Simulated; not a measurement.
# Exchange couplings of FeO

Wuestite (FeO) (space group Fm3̄m, No. 225); a = 4.311 Å. The couplings belong to the antiferromagnetic state, computed with PBEsol+U (a plane-wave cutoff of 420 eV and 12 × 12 × 6 k-points for the magnetic cell of 4 atoms), with U = 4.5 eV on Fe d; the moments are 3.42 μB on Fe, counted near the atoms alone. They come from small turns of the moments, whose directions were held while everything else could respond. Energies follow E = −Σ J(ij) e(i)·e(j) over all i ≠ j (each pair enters twice) with unit vectors e; J > 0 favours parallel moments.

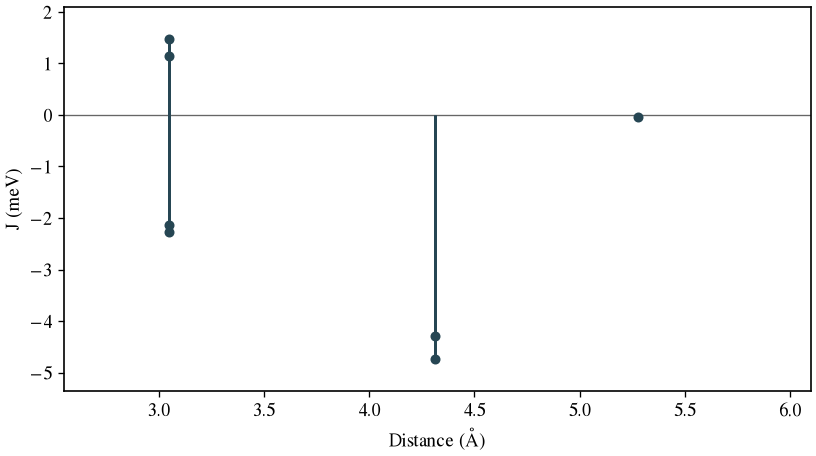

The strongest couplings join Fe–Fe pairs 4.31 Å apart (6 neighbours); they aren't all alike and run from −4.73 to −4.29 meV. That isn't the nearest pair: at 3.05 Å the coupling is between −2.27 and 1.47 meV. No pair farther apart than 4.31 Å has more than a tenth of the largest coupling (pairs were taken out to 9.6 Å). Not all pairs are satisfied: 21 % of the summed |J| works against the order that the crystal takes in this run. As a check, the couplings were set against total energies of other collinear orders: the costlier of the two lies 54.7 meV a magnetic atom above this state in self-consistent runs, and 47.5 meV by the couplings. In experiment too, the crystal is an antiferromagnet.

Measured cost of the runs behind these results (PBEsol+U, spin-polarised, FeO, cutoff 420 eV), all on 4 threads of Arm Neoverse V1, shared host:

| run | atoms | k-mesh | wall time |
| --- | --- | --- | --- |
| SCF | 2 | 12×12×12 | 39 s |
| SCF | 4 | 12×6×12 | 21 s |
| SCF, exchange couplings and bands, from a saved state | 4 | 12×12×6 | 26 min |

Each time is that of one step. Some steps read the files of earlier runs, which need not all be listed here.
